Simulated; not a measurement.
**Collinear magnetic orders of BaMn2As2**

Wanted: the moments of BaMn2As2 and the energy of each order that was tried.

Program: an electronic-structure code. Level of theory: PBEsol; plane-wave spin-polarised DFT, collinear, default PAW files, self-consistent single point. Results are calculated unless marked as measured.

Experimental background.

For BaMn2As2 (literature sample), “Short- and long-range magnetic order in LaMnAsO” (2015, arxiv:1512.07085) quotes earlier work: moment (ordered moment per Mn at low temperature) 3.88 ± 0.04 μB [literature value in a comparison table; exact low temperature not stated].

Report form: the programs' logs are mostly left out.

**1. The starting structure**

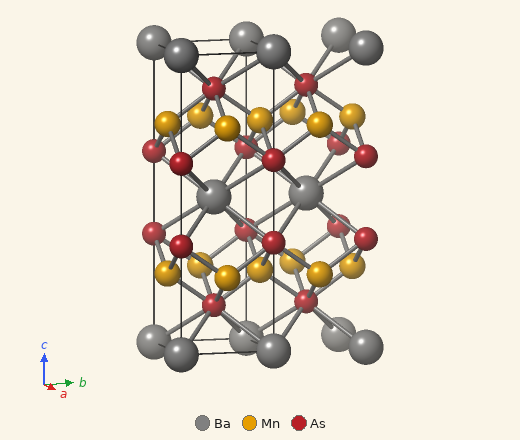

The cell as given, slightly off an axis (barium grey, manganese orange, arsenic red). 1×2×1 cells are drawn. This picture shows the conventional cell, with its axes. Some periodic images of atoms are drawn too.

**2. Start 1: ferro ++**

The first start has every moment pointing the same way.

input.yaml reads:

```yaml
crystal:
  lattice:
    - [-2.1318397545, 2.1318397545, 6.6904855244]
    - [2.1318397545, -2.1318397545, 6.6904855244]
    - [2.1318397545, 2.1318397545, -6.6904855244]
  atoms:
    - { symbol: Ba, position: [0.0, 0.0, 0.0] }
    - { symbol: Mn, position: [0.75, 0.25, 0.5], spin: 3.5 }
    - { symbol: Mn, position: [0.25, 0.75, 0.5], spin: 3.5 }
    - { symbol: As, position: [0.63807672, 0.63807672, 0.0] }
    - { symbol: As, position: [0.36192328, 0.36192328, 0.0] }
magnetization:
  spin_polarized: true
kpoints:
  mp_grid: { grid: [12, 12, 12] }
hamiltonian:
  xc: pbesol
scf:
  occupations: { method: fermi_dirac, width: 0.05 }
  lower_state_search: "off"
checkpoint:
  write: ground.run
  compress: false
  write_wavefunctions: false
  write_every: 100000
```

Run with:

```sh
$ dft run input.yaml --threads 8 --pin off --max-ram 15360MiB --backend cpu --events-out ev --progress --plain --runs-dir out
```

Wall time 19 s (8 threads of Intel Xeon at 2.70GHz, shared host); peak memory 1.5 GiB.

Site moment by atom:

```
atom  site moment (μB)
 Ba1              0.05
 Mn2              3.60
 Mn3              3.60
 As4             -0.06
 As5             -0.06
```

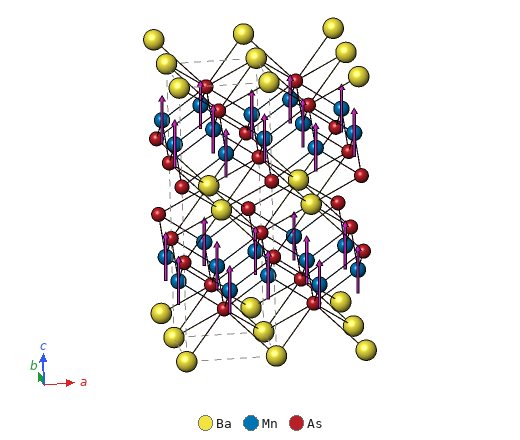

Site moment as arrows, the longest 3.60 μB. Up and down stand for the sign. Arrows give size and sign along the axis of quantisation, drawn up and down the page. 2×2×1 conventional cells are drawn. Some periodic images of atoms are drawn too.

The run ends ferromagnetic, with moments up to 3.60 μB.

**3. Order 2, typed as antiferro +−**

Now an order with opposed moments, at the same cutoff and smearing.

Changes to input.yaml since step 2:

```diff
@@ -8,3 +8,3 @@
     - { symbol: Mn, position: [0.75, 0.25, 0.5], spin: 3.5 }
-    - { symbol: Mn, position: [0.25, 0.75, 0.5], spin: 3.5 }
+    - { symbol: Mn, position: [0.25, 0.75, 0.5], spin: -3.5 }
     - { symbol: As, position: [0.63807672, 0.63807672, 0.0] }
```

Elapsed: 36 s, on 8 threads; peak memory 1.5 GiB.

Site moment by atom:

```
atom  site moment (μB)
 Ba1              0.00
 Mn2              3.68
 Mn3             -3.68
 As4              0.00
 As5              0.00
```

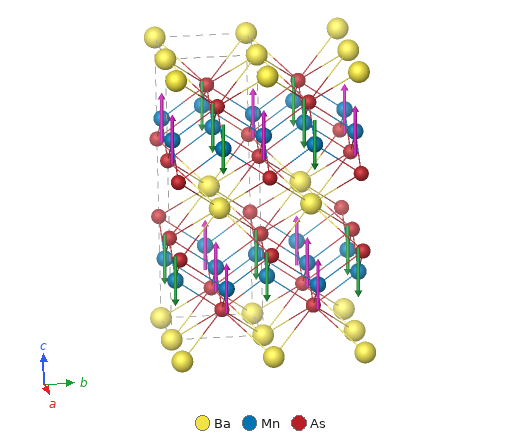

Site moment as arrows, the longest 3.68 μB. Up and down stand for the sign. Arrows give size and sign along the axis of quantisation, drawn up and down the page. The two directions have two colours. 2×2×1 conventional cells are drawn. Some periodic images of atoms are drawn too.

The run ends antiferromagnetic, with moments up to 3.68 μB, 149 meV an atom below the first run in free energy.

**4. Order 3, typed as antiferro q=(0,1/2,0) +−+−**

Wavevectors q are in fractions of the reciprocal vectors of the first cell as typed.

This order needs a doubled cell of 10 atoms.

input.yaml, the sections that differ from step 3:

```yaml
crystal:
  lattice:
    - [-2.1318397545, 2.1318397545, 6.6904855244]
    - [4.263679509, -4.263679509, 13.3809710488]
    - [2.1318397545, 2.1318397545, -6.6904855244]
  atoms:
    - { symbol: Ba, position: [0.0, 0.0, 0.0] }
    - { symbol: Ba, position: [0.0, 0.5, 0.0] }
    - { symbol: Mn, position: [0.75, 0.125, 0.5], spin: 3.5 }
    - { symbol: Mn, position: [0.75, 0.625, 0.5], spin: -3.5 }
    - { symbol: Mn, position: [0.25, 0.375, 0.5], spin: 3.5 }
    - { symbol: Mn, position: [0.25, 0.875, 0.5], spin: -3.5 }
    - { symbol: As, position: [0.63807672, 0.31903836, 0.0] }
    - { symbol: As, position: [0.63807672, 0.81903836, 0.0] }
    - { symbol: As, position: [0.36192328, 0.18096164, 0.0] }
    - { symbol: As, position: [0.36192328, 0.68096164, 0.0] }
kpoints:
  mp_grid: { grid: [12, 6, 12] }
# magnetization, hamiltonian, scf, checkpoint: as in step 3
```

Wall time 60 s (8 threads); peak memory 5.5 GiB.

Site moment by atom:

```
atom  site moment (μB)
 Ba1              0.00
 Ba2              0.00
 Mn3              3.68
 Mn4             -3.68
 Mn5              3.68
 Mn6             -3.68
 As7              0.00
 As8              0.00
 As9              0.00
As10              0.00
```

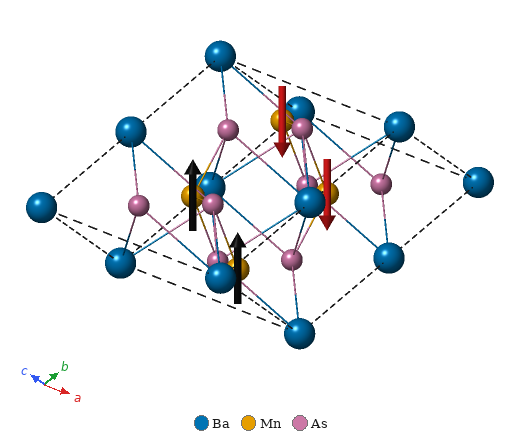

Site moment as arrows, the longest 3.68 μB. Up and down stand for the sign. Arrows give size and sign along the axis of quantisation, drawn up and down the page. The two directions have two colours. Bonds to atoms that aren't drawn are left out. Some periodic images of atoms are drawn too.

The run ends antiferromagnetic, with moments up to 3.68 μB, 78.2 meV an atom below the first run in free energy.

**5. Start 4: antiferro q=(0,0,1/2) +−+−**

A self-consistent run from these starting moments shows which magnetic state they lead to.

This order needs a doubled cell of 10 atoms.

This run holds the same structure in another cell (b 14.677 → 7.338 Å, c 7.338 → 14.677 Å).

input.yaml, the sections that differ from step 4:

```yaml
crystal:
  lattice:
    - [-2.1318397545, 2.1318397545, 6.6904855244]
    - [2.1318397545, -2.1318397545, 6.6904855244]
    - [4.263679509, 4.263679509, -13.3809710488]
  atoms:
    - { symbol: Ba, position: [0.0, 0.0, 0.0] }
    - { symbol: Ba, position: [0.0, 0.0, 0.5] }
    - { symbol: Mn, position: [0.75, 0.25, 0.25], spin: 3.5 }
    - { symbol: Mn, position: [0.75, 0.25, 0.75], spin: -3.5 }
    - { symbol: Mn, position: [0.25, 0.75, 0.25], spin: 3.5 }
    - { symbol: Mn, position: [0.25, 0.75, 0.75], spin: -3.5 }
    - { symbol: As, position: [0.63807672, 0.63807672, 0.0] }
    - { symbol: As, position: [0.63807672, 0.63807672, 0.5] }
    - { symbol: As, position: [0.36192328, 0.36192328, 0.0] }
    - { symbol: As, position: [0.36192328, 0.36192328, 0.5] }
kpoints:
  mp_grid: { grid: [12, 12, 6] }
# magnetization, hamiltonian, scf, checkpoint: as in step 4
```

Run time: 41 s. Hardware: 8 threads; peak memory 4.1 GiB.

The run ends antiferromagnetic, with moments up to 3.68 μB, 97.6 meV an atom below the first run in free energy.

**6. Energies of the orders**

Lowest of the starts tried; no proof of the ground state. Ranking, by row:

```
               typed order        final state  order kept  energy over the lowest (meV an atom)  energy (meV a magnetic atom)  largest moment (μB)  net moment (μB a cell)  atoms
              antiferro +-  antiferromagnetic         yes                                     0                             0                3.677                       0      5
antiferro q=(0,0,1/2) +-+-  antiferromagnetic         yes                                 51.83                         129.6                3.684                       0     10
antiferro q=(0,1/2,0) +-+-  antiferromagnetic         yes                                 71.29                         178.2                 3.68                       0     10
                  ferro ++      ferromagnetic         yes                                 149.4                         373.6                3.603                   7.791      5
```

**7. Do the couplings give these energies?**

Couplings from a run on the lowest state (constrained moments), the nearest shells, then any above a tenth of the largest J:

```
 pair  distance (Å)  mean J (meV)  range within the shell (meV)
Mn–Mn          3.01         -51.8                             0
Mn–Mn          4.26         -20.0                             0
Mn–Mn          6.03       0.00498                             0
Mn–Mn          6.69         -6.45                             0
Mn–Mn          6.74        0.0868                             0
Mn–Mn          7.34         -1.13                             0
Mn–Mn          7.93        -0.853                           1.4
Mn–Mn          8.53         0.468                             0
```

With E = −Σ J e·e over ordered pairs, summed pair by pair out to 11.25 Å, the orders cost (meV a magnetic atom):

```
               typed order  self-consistent  from the couplings
              antiferro +-              0.0                 0.0
antiferro q=(0,0,1/2) +-+-            129.6                59.4
antiferro q=(0,1/2,0) +-+-            178.2               139.6
                  ferro ++            373.6               449.6
```

**8. Summary of results**

| Item | Value |
| --- | --- |
| lowest state found | antiferromagnetic (typed antiferro +−) |
| largest site moment in that state | 3.68 μB |
| net moment a cell in that state | 0 μB |
| next state | antiferromagnetic, 130 meV a magnetic atom higher |

In words: Of the runs that finished, the antiferromagnetic state from the start «antiferro +−» lies lowest, with moments up to 3.68 μB, 130 meV a magnetic atom below the next, another antiferromagnetic state. The moments on Mn change by no more than 3 % between the orders, so they keep their size. The couplings rank the orders as the self-consistent runs do; the largest miss is 76.0 meV, on an order at 374 meV.

**Limits.** Only free energies at a smearing of 0.05 eV are compared; with states at the Fermi level the differences shift at zero width. Only 4 distinct collinear end states were compared; further patterns, canted and longer-period orders are not in the ranking. Computed site moments are spin alone, inside a sphere; measured ones hold the orbital part as well. The cell is a computed entry of a database, at its computed volume; whether it is the phase that this substance takes at low temperature was not checked, so the results belong to this structure alone. The program's own search for lower states was off in the run that this rests on.

Calculation against experiment:

| quantity | measured | PBEsol |
| --- | --- | --- |
| moment (Mn) (μB) | 3.88 | 3.68 (-5.2 %) |

Measured values from arxiv:1512.07085 (2015).

Verdict: The moment is off by -5.2 %. No cell relaxation is part of this session.

[Logs and program files are shortened in this print: banners, set-up blocks, solver, clock and traceback lines can be left out without a mark of their own.]

[Logs are printed without paths, hosts, clocks, repeated set-up lines and the standing remarks that a program may print on its own settings, such as how far it seeks lower states.]

[Hosts, paths, dates, database ids (printed as entryN), source tags and the programs' standing remarks are cut or masked in the printed files.]

[Where a cell is said to come from a database of computed structures, the database is the Materials Project.]
